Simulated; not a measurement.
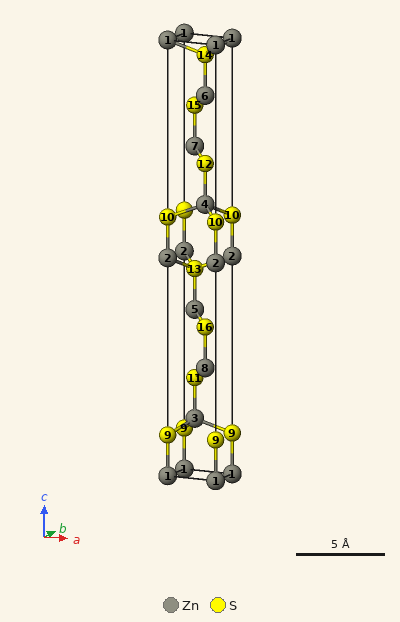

Fig. 1: The structure (ball-and-stick view of the cell of the calculation, seen slightly off an axis; atoms are numbered from 1 in the order of the input).

# Field-gradient calculation, with input and output: ZnS

- system: ZnS (P6₃mc, 16 atoms in the cell)
- method: DFT, PBE, plane waves, PAW, no spin polarisation

The structure derives from an entry of the Crystallography Open Database. Figures and captions count atoms from 1; the log counts them from 0 in places.

Input file:
```yaml
crystal:
  lattice:
    - [3.82, 0.0, 0.0]
    - [-1.91, 3.3082170425, 0.0]
    - [0.0, 0.0, 24.96]
  atoms:
    - { symbol: Zn, position: [0.0, 0.0, 0.0] }
    - { symbol: Zn, position: [0.0, 0.0, 0.5] }
    - { symbol: Zn, position: [0.3333333333, 0.6666666667, 0.125] }
    - { symbol: Zn, position: [0.6666666667, 0.3333333333, 0.625] }
    - { symbol: Zn, position: [0.3333333333, 0.6666666667, 0.375] }
    - { symbol: Zn, position: [0.6666666667, 0.3333333333, 0.875] }
    - { symbol: Zn, position: [0.3333333333, 0.6666666667, 0.75] }
    - { symbol: Zn, position: [0.6666666667, 0.3333333333, 0.25] }
    - { symbol: S, position: [0.0, 0.0, 0.0938] }
    - { symbol: S, position: [0.0, 0.0, 0.5938] }
    - { symbol: S, position: [0.3333333333, 0.6666666667, 0.2188] }
    - { symbol: S, position: [0.6666666667, 0.3333333333, 0.7188] }
    - { symbol: S, position: [0.3333333333, 0.6666666667, 0.4688] }
    - { symbol: S, position: [0.6666666667, 0.3333333333, 0.9688] }
    - { symbol: S, position: [0.3333333333, 0.6666666667, 0.8438] }
    - { symbol: S, position: [0.6666666667, 0.3333333333, 0.3438] }
kpoints:
  mp_grid: { grid: [5, 5, 1] }
scf:
  occupations: { method: fermi_dirac, width: 0.02 }
hamiltonian:
  xc: pbe
  pseudopotentials: { kind: paw }
output:
  forces: true
  stress: true
  populations: true
  efg:
    quadrupole_moments_barn: { Zn: 0.122, S: -0.0694 }
    contact_densities: true
```

Machine: 1 thread of Arm Neoverse V2, 24 GiB of memory available, shared host.

Command:
```bash
dft run input.yaml --threads 1 --pin off --max-ram 2560MiB --backend cpu --events-out ev --progress --plain --runs-dir out
```

Output:
```
Engine: dft, aarch64-unknown-linux-gnu
Pseudopotentials: kind: paw
Pseudopotential: Zn, paw, valence charge 12, recommended cutoff 420 eV (normal), Zn.paw
Pseudopotential: S, paw, valence charge 6, recommended cutoff 420 eV (normal), S.paw
Functional definition: PBE
  parameter kappa = 0.804
  parameter beta = 0.06672455060314922
  exchange = pbe_x(kappa = kappa, mu = beta*pi^2/3)
  correlation = pbe_c(beta = beta)
Crystal: 16 atoms, lattice volume = 315.429 Å³
Basis set: ecut = 420 eV, 6167 PW (Γ), exchange–correlation on 54×54×360 points (8 copies of the dense FFT grid, shifted against one another)
Bands: 88, of which v1, the nominal top of the filled ones, is band 72 counted from 1 (71 counted from 0)
Symmetry: 12 space group operations
Space group: P63mc (ITA 186), of the structure as read, at distance tolerance 6.8e-5 Å
k-points: 5 of 25
Non-local potential: Zn, projectors of the file, l = 0: 2, l = 1: 2, l = 2: 3, l = 3: 1
Non-local potential: S, projectors of the file, l = 0: 2, l = 1: 2, l = 2: 2
PAW form: soft (Blöchl's): semilocal exchange-correlation on the pseudo side does not see the compensation charge
PAW one-centre angular grid: Zn, 590 points (default); XC on 64 Gauss nodes
PAW one-centre angular grid: S, 110 points (default); XC on 64 Gauss nodes
Initial density: superposition of atomic densities (neutral atoms: chi_scale 0, normalization atom), corrected by the library's trained network
Initial wavefunctions: pseudopotential atomic-orbital guess
Functional: x = pbe(κ = 0.804, μ = 0.2195149727645171), c = pbe(β = 0.06672455060314922)
SCF iter   1: F=—  HF=-33781.778439 eV  |F-HF|=—  |Δ(HF+E_count)|=         —  Δρ=5.42e-4  dr2=2.10e-3  ethr=1.77e-3  ⟨swp⟩=7.0  Hψ=1812  notcnv=0  defer=8
preconditioner: auto → Resta (q_TF=auto, 2.394 Å⁻¹)  ε∞=6.6  [insulator: Δε(μ)=2.125 eV  Ē_g=10.639 eV  σ=0.020 eV  W_gap=1.00  n_scr=84 (ndim 8)  ℏωp=25.1 eV  f_vac=0.030  D(μ)=0.00/eV (n_scr^D=0)  ε∞_Penn≈6.6]
SCF iter   2: F=—  HF=-33781.780889 eV  |F-HF|=—  |Δ(HF+E_count)|=   2.45e-3  Δρ=4.50e-4  dr2=7.74e-4  ethr=1.46e-6  ⟨swp⟩=3.0  Hψ=1025  notcnv=0  defer=33
SCF iter   3: F=—  HF=-33781.781172 eV  |F-HF|=—  |Δ(HF+E_count)|=   2.83e-4  Δρ=2.94e-4  dr2=1.94e-4  ethr=5.37e-7  ⟨swp⟩=2.0  Hψ=714  notcnv=0  defer=33
SCF iter   4: F=—  HF=-33781.781080 eV  |F-HF|=—  |Δ(HF+E_count)|=   9.22e-5  Δρ=7.04e-5  dr2=1.89e-5  ethr=1.35e-7  ⟨swp⟩=2.0  Hψ=714  notcnv=0  defer=33
SCF iter   5: F=—  HF=-33781.780866 eV  |F-HF|=—  |Δ(HF+E_count)|=   2.14e-4  Δρ=2.71e-5  dr2=6.28e-6  ethr=1.32e-8  ⟨swp⟩=2.0  Hψ=508  notcnv=0  defer=33
SCF iter   6: F=—  HF=-33781.780866 eV  |F-HF|=—  |Δ(HF+E_count)|=   2.57e-7  Δρ=8.19e-6  dr2=4.45e-7  ethr=4.36e-9  ⟨swp⟩=2.2  Hψ=562  notcnv=0  defer=33
SCF iter   7: F=-33781.780866 eV  HF=-33781.780866 eV  |F-HF|=7.20e-8  |Δ(HF+E_count)|=   1.93e-7  Δρ=5.31e-6  dr2=5.42e-8  ethr=6.94e-11  ⟨swp⟩=12.8  Hψ=2239  notcnv=0
SCF 1 converged in 7 iterations: F = -33781.780866 eV  dr2 = 5.42e-8
  greatest PAW one-centre occupation: 0.983 electrons in one spin orbital (limit 2), on the Zn atom at site 4 (counted from 0), in its partial waves of l = 2
```

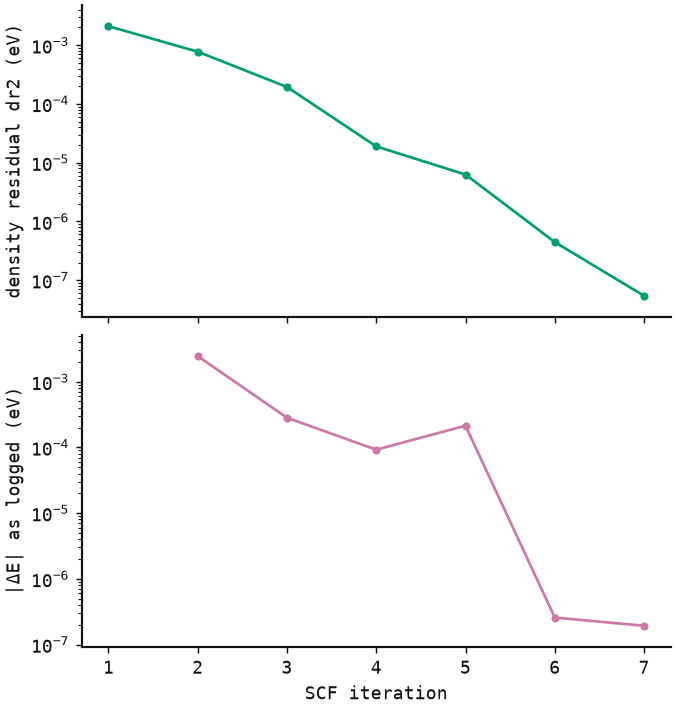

Fig. 2: Convergence of the self-consistent field: density residual dr2 and size of the energy change against the SCF iteration. The residual falls at every step.

```
SCF converged after 7 iterations
Free energy (F): -33781.780866 eV
Harris-Foulkes:  -33781.780866 eV  (|F-HF|=7.20e-8)
Internal energy: -33781.780866 eV  (E = F + TS)
E sigma→0 (E₀):  -33781.780866 eV
Fermi energy:    6.875654 eV
--- Per-component energies (eV) ---
  E_band       = 42.024598
  E_kinetic    = 1907.445704
  E_local      = -16330.728776  (includes V_loc(G=0)·N_el)
  E_nonlocal   = 5141.912781
  E_hartree    = 6829.465641
  E_xc         = -1875.566636
  E_vxc        = -1116.909918  (∫ρ·V_xc dr)
  E_paw        = -19428.209015  (= ΣΔE_a)
  E_vpaw       = -3218.630441  (= ΣTr[D̂ρ^β])
  E_aug_tail   = -0.002923  (compensation charges beyond the density's cutoff)
  E_ewald      = -10026.097641
  E_smearing   = -0.000000  (= −TS)
  E_closure    = 0.000000  (closes the sum)
  Σ components = -33781.780866   (vs F -33781.780866, Δ=0.00e0)
--- Forces (eV/Å), atoms counted from 1 ---
  atom   1  Zn     0.00000000     0.00000000     0.01045183
  atom   2  Zn     0.00000000    -0.00000000     0.01045183
  atom   3  Zn     0.00000000     0.00000000     0.01019718
  atom   4  Zn     0.00000000    -0.00000000     0.01019718
  atom   5  Zn     0.00000000    -0.00000000     0.02076309
  atom   6  Zn     0.00000000     0.00000000     0.02076309
  atom   7  Zn    -0.00000000    -0.00000000     0.00536662
  atom   8  Zn    -0.00000000     0.00000000     0.00536662
  atom   9  S      0.00000000    -0.00000000    -0.01022072
  atom  10  S      0.00000000     0.00000000    -0.01022072
  atom  11  S      0.00000000    -0.00000000    -0.03737738
  atom  12  S      0.00000000     0.00000000    -0.03737738
  atom  13  S      0.00000000     0.00000000    -0.01445372
  atom  14  S      0.00000000    -0.00000000    -0.01445372
  atom  15  S      0.00000000    -0.00000000     0.01527485
  atom  16  S      0.00000000     0.00000000     0.01527485
  max |Σ_I F_I| component: 3.47e-6 eV/Å
--- Stress (GPa, compression-positive) ---
        1.728751       0.000000       0.000000
        0.000000       1.728751       0.000000
       -0.000000       0.000000       1.643355
  P = ⅓ Tr σ = 1.7003 GPa (17.003 kbar)
--- PAW observables at the nuclei: V_zz in 10²¹ V/m², potentials from the cell's mean, atoms counted from 1 ---
  atom   1  Zn V_zz =    +0.094709   η = 0.0000   by run symmetry: allowed   C_q = +0.2794 MHz
            electrostatic potential = -3941.588906 V   contact ρ = 166603.744717 e/Å³
  atom   2  Zn V_zz =    +0.094709   η = 0.0000   by run symmetry: allowed   C_q = +0.2794 MHz
            electrostatic potential = -3941.588906 V   contact ρ = 166603.744717 e/Å³
  atom   3  Zn V_zz =    +0.104790   η = 0.0000   by run symmetry: allowed   C_q = +0.3091 MHz
            electrostatic potential = -3941.585163 V   contact ρ = 166603.729417 e/Å³
  atom   4  Zn V_zz =    +0.104790   η = 0.0000   by run symmetry: allowed   C_q = +0.3091 MHz
            electrostatic potential = -3941.585163 V   contact ρ = 166603.729417 e/Å³
  atom   5  Zn V_zz =    +0.143215   η = 0.0000   by run symmetry: allowed   C_q = +0.4225 MHz
            electrostatic potential = -3941.595027 V   contact ρ = 166603.589728 e/Å³
  atom   6  Zn V_zz =    +0.143215   η = 0.0000   by run symmetry: allowed   C_q = +0.4225 MHz
            electrostatic potential = -3941.595027 V   contact ρ = 166603.589728 e/Å³
  atom   7  Zn V_zz =    -0.023840   η = 0.0000   by run symmetry: allowed   C_q = -0.0703 MHz
            electrostatic potential = -3941.584113 V   contact ρ = 166603.693201 e/Å³
  atom   8  Zn V_zz =    -0.023840   η = 0.0000   by run symmetry: allowed   C_q = -0.0703 MHz
            electrostatic potential = -3941.584113 V   contact ρ = 166603.693201 e/Å³
  atom   9  S  V_zz =    +0.119316   η = 0.0000   by run symmetry: allowed   C_q = -0.2002 MHz
            electrostatic potential = -1633.042889 V   contact ρ = 19764.968689 e/Å³
  atom  10  S  V_zz =    +0.119316   η = 0.0000   by run symmetry: allowed   C_q = -0.2002 MHz
            electrostatic potential = -1633.042889 V   contact ρ = 19764.968689 e/Å³
  atom  11  S  V_zz =    +0.152942   η = 0.0000   by run symmetry: allowed   C_q = -0.2567 MHz
            electrostatic potential = -1633.041504 V   contact ρ = 19764.941507 e/Å³
  atom  12  S  V_zz =    +0.152942   η = 0.0000   by run symmetry: allowed   C_q = -0.2567 MHz
            electrostatic potential = -1633.041504 V   contact ρ = 19764.941507 e/Å³
  atom  13  S  V_zz =    +0.128038   η = 0.0000   by run symmetry: allowed   C_q = -0.2149 MHz
            electrostatic potential = -1633.045341 V   contact ρ = 19764.966285 e/Å³
  atom  14  S  V_zz =    +0.128038   η = 0.0000   by run symmetry: allowed   C_q = -0.2149 MHz
            electrostatic potential = -1633.045341 V   contact ρ = 19764.966285 e/Å³
  atom  15  S  V_zz =    +0.249822   η = 0.0000   by run symmetry: allowed   C_q = -0.4192 MHz
            electrostatic potential = -1633.060736 V   contact ρ = 19764.954042 e/Å³
  atom  16  S  V_zz =    +0.249822   η = 0.0000   by run symmetry: allowed   C_q = -0.4192 MHz
            electrostatic potential = -1633.060736 V   contact ρ = 19764.954042 e/Å³
--- Band table (eV; the first three rows and the last of 5) ---
  k-point 0: bands = ["-7.3503", "-7.2364", "-7.2294", "-6.9292", "-6.9231", "-6.5817", "-6.5747", "-6.4184", "-0.5433", "-0.5381", "-0.5369", "-0.5369", "-0.5336", "-0.5260", "-0.5260", "-0.5106", "-0.5106", "-0.4981", "-0.4916", "-0.4839", "-0.4839", "-0.4706", "-0.4706", "-0.4469", "-0.4469", "-0.4367", "-0.4367", "-0.4289", "-0.4289", "-0.2813", "-0.2760", "-0.0548", "-0.0548", "-0.0528", "-0.0528", "-0.0412", "-0.0412", "-0.0410", "-0.0410", "-0.0316", "-0.0316", "-0.0250", "-0.0250", "-0.0090", "-0.0090", "-0.0042", "-0.0042", "0.1620", "0.5037", "1.4420", "1.4487", "2.9638", "2.9718", "4.6692", "4.6861", "4.9280", "4.9280", "5.0371", "5.0371", "5.0469", "5.0469", "5.3288", "5.3288", "5.3378", "5.3378", "5.6518", "5.6518", "5.6596", "5.6596", "5.7867", "5.8018", "5.8018", "7.9314", "8.7284", "8.8061", "9.0292", "9.0815", "9.2096", "9.2411", "9.3498", "12.0345", "12.1154", "12.1329", "12.1329", "12.2159", "12.2757", "12.2757", "12.4169"]
  k-point 1: bands = ["-7.0937", "-6.9922", "-6.9851", "-6.7211", "-6.7151", "-6.4220", "-6.4152", "-6.2842", "-0.5707", "-0.5646", "-0.5348", "-0.5173", "-0.5005", "-0.4896", "-0.4893", "-0.4749", "-0.4677", "-0.4602", "-0.4582", "-0.4342", "-0.4323", "-0.4240", "-0.4207", "-0.4123", "-0.4111", "-0.3856", "-0.3766", "-0.3663", "-0.3538", "-0.2553", "-0.2489", "-0.0905", "-0.0812", "-0.0663", "-0.0645", "-0.0576", "-0.0551", "-0.0494", "-0.0306", "-0.0298", "-0.0241", "-0.0179", "-0.0097", "0.0016", "0.0076", "0.0174", "0.0373", "0.2221", "0.8637", "1.5957", "1.5999", "2.6983", "2.7198", "3.4104", "3.5770", "3.5796", "3.6739", "3.6983", "4.0546", "4.3048", "4.3626", "4.3895", "4.5307", "4.5363", "4.8992", "4.9038", "4.9900", "5.0814", "5.3069", "5.3129", "5.4758", "5.4957", "9.2298", "9.6024", "9.7662", "10.0607", "10.1440", "10.2861", "10.3117", "10.4776", "10.9475", "11.0373", "11.5880", "11.6817", "11.9720", "12.2531", "12.3417", "12.5350"]
  k-point 2: bands = ["-6.5566", "-6.4979", "-6.4904", "-6.3422", "-6.3373", "-6.1822", "-6.1773", "-6.1117", "-0.5719", "-0.5437", "-0.5288", "-0.4750", "-0.4564", "-0.4338", "-0.4301", "-0.4295", "-0.4217", "-0.4065", "-0.3956", "-0.3335", "-0.3239", "-0.3124", "-0.2785", "-0.2595", "-0.2583", "-0.2500", "-0.2305", "-0.2250", "-0.1960", "-0.1630", "-0.1281", "-0.0890", "-0.0374", "-0.0358", "-0.0262", "-0.0226", "-0.0169", "-0.0133", "-0.0054", "-0.0016", "0.0143", "0.0219", "0.0283", "0.0311", "0.0584", "0.1924", "0.2129", "0.3046", "0.9373", "1.0533", "1.1032", "1.2854", "1.3291", "1.7316", "1.7608", "2.0834", "2.6785", "3.1538", "3.2626", "3.6862", "3.7222", "3.8559", "3.8614", "4.0072", "4.2951", "4.2993", "4.3408", "4.6085", "4.7822", "4.7879", "4.8877", "5.0092", "9.2196", "9.3458", "9.4841", "9.6481", "9.7915", "9.8950", "9.9618", "10.2337", "10.3337", "10.4930", "10.9863", "11.4813", "11.9842", "12.1925", "12.3478", "12.6914"]
  k-point 4: bands = ["-6.3178", "-6.2924", "-6.2852", "-6.2194", "-6.2163", "-6.1473", "-6.1437", "-6.1151", "-0.4881", "-0.4666", "-0.4539", "-0.4293", "-0.4247", "-0.4143", "-0.3818", "-0.3797", "-0.3775", "-0.3615", "-0.3496", "-0.3380", "-0.3097", "-0.2703", "-0.2620", "-0.2312", "-0.1844", "-0.1802", "-0.1751", "-0.1638", "-0.1375", "-0.1113", "-0.0874", "-0.0808", "-0.0479", "-0.0469", "-0.0318", "-0.0251", "-0.0250", "-0.0124", "-0.0084", "0.0062", "0.1427", "0.1560", "0.1740", "0.1897", "0.2034", "0.2302", "0.2582", "0.2772", "0.8419", "0.9416", "1.0903", "1.1889", "1.2387", "1.2938", "1.4108", "1.4663", "2.7417", "2.7490", "2.9007", "3.0499", "3.2320", "3.3368", "3.4402", "3.4709", "3.5495", "3.8670", "3.9469", "4.0131", "4.2152", "4.4324", "4.4625", "4.6049", "9.8687", "10.0567", "10.3914", "10.4128", "10.4375", "10.5730", "11.1519", "11.1839", "11.2376", "11.3061", "11.4355", "11.6721", "11.8666", "11.8806", "12.1281", "12.2484"]
--- Löwdin populations: 16 sites ---
  site symbol       q [e]
     0     Zn     10.7207
     1     Zn     10.7207
     2     Zn     10.7206
     3     Zn     10.7206
     4     Zn     10.7187
     5     Zn     10.7187
     6     Zn     10.7198
     7     Zn     10.7198
     8      S      7.0835
     9      S      7.0835
    10      S      7.0855
    11      S      7.0855
    12      S      7.0830
    13      S      7.0830
    14      S      7.0859
    15      S      7.0859
  spilling = 0.010864 (of n_electrons = 144.000000)
```

File populations.tsv:
```
# site	symbol	l	j	q
# orbitals = lowdin
# n_electrons = 144.000000
# spilling = 0.010864
0	Zn	0_4S	-	0.745361
0	Zn	2_3D	-	9.975330
1	Zn	0_4S	-	0.745361
1	Zn	2_3D	-	9.975330
2	Zn	0_4S	-	0.745298
2	Zn	2_3D	-	9.975335
3	Zn	0_4S	-	0.745298
3	Zn	2_3D	-	9.975335
4	Zn	0_4S	-	0.743458
4	Zn	2_3D	-	9.975291
5	Zn	0_4S	-	0.743458
5	Zn	2_3D	-	9.975291
6	Zn	0_4S	-	0.744324
6	Zn	2_3D	-	9.975445
7	Zn	0_4S	-	0.744324
7	Zn	2_3D	-	9.975445
8	S	0_3S	-	1.854026
8	S	1_3P	-	5.229491
9	S	0_3S	-	1.854026
9	S	1_3P	-	5.229491
10	S	0_3S	-	1.853836
10	S	1_3P	-	5.231677
11	S	0_3S	-	1.853836
11	S	1_3P	-	5.231677
12	S	0_3S	-	1.853941
12	S	1_3P	-	5.229066
13	S	0_3S	-	1.853941
13	S	1_3P	-	5.229066
14	S	0_3S	-	1.854108
14	S	1_3P	-	5.231784
15	S	0_3S	-	1.854108
15	S	1_3P	-	5.231784
```

Results in brief:

| quantity | value |
| --- | --- |
| outcome | converged |
| space group (tolerance 0.01 Å) | P6₃mc (186) |
| electrons treated | 144 |
| free energy | −33781.7809 eV |
| Fermi energy | 6.876 eV |
| gap on the k-point mesh | 2.13 eV |
| pressure | 1.70 GPa |
| field gradient V_zz (10²¹ V/m²) | Zn 0.0947, Zn 0.0947, Zn 0.10, Zn 0.10, Zn 0.14, Zn 0.14, Zn −0.0238, Zn −0.0238 (the first 8 of 16 sites) |
| largest force (length of the vector) | 0.037 eV/Å |
| wall time | 19 s |
| peak memory | 0.55 GiB |

Settings chosen away from the usual ones: kpoints.mp_grid.grid = [5, 5, 1]. These settings are looser than, or depart from, a standard set-up, so the numbers are not reference values for this system.
